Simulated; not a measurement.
# Unfolded bands of LaPd₃

LaPd₃ (space group Pm3̄m, No. 221), a = 4.228 Å. Its primitive cell is four times as large as that of a simpler lattice with one atom a cell, if the elements that take turns on its sites are counted as one. Each dot is a state; its area is the share of a small-cell state that it holds at that k. Computed with LDA+U (a plane-wave cutoff of 420 eV and 8 × 8 × 8 k-points). Zero is the Fermi level. Labels are those of the small cell's zone, taken as ideal.

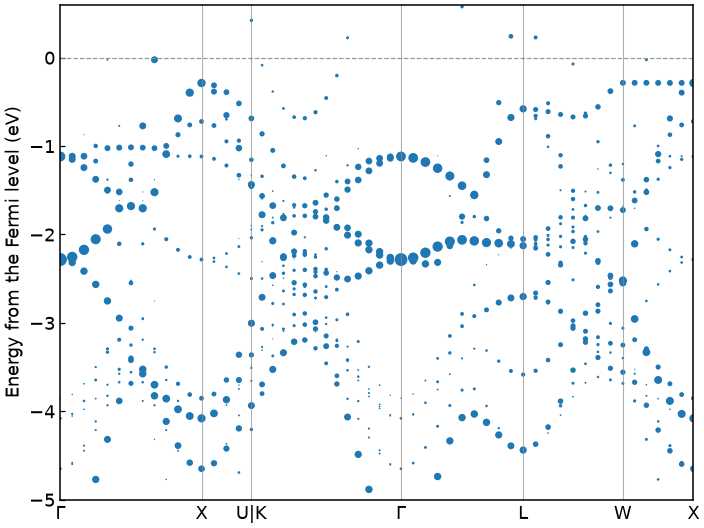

Levels that hold at least 0.8 of a state, those at one energy counted together, carry 24 % of the filled weight down to −5.0 eV, fragments under one half 41 %. Parts of the simple lattice's bands survive, others are split by the order. Deeper bands aren't counted, and may be mixed less or more.

At this cell the functional itself gives a pressure of −8 GPa. Spin–orbit coupling is left out.

Measured cost: 7.6 s on 4 threads of AMD EPYC 9R14 (Zen 4), shared host (SCF, states at listed k-points, bands and DOS, LDA+U, LaPd3, 4 atoms, k-mesh 8×8×8, cutoff 420 eV, dense mesh 12×12×12).
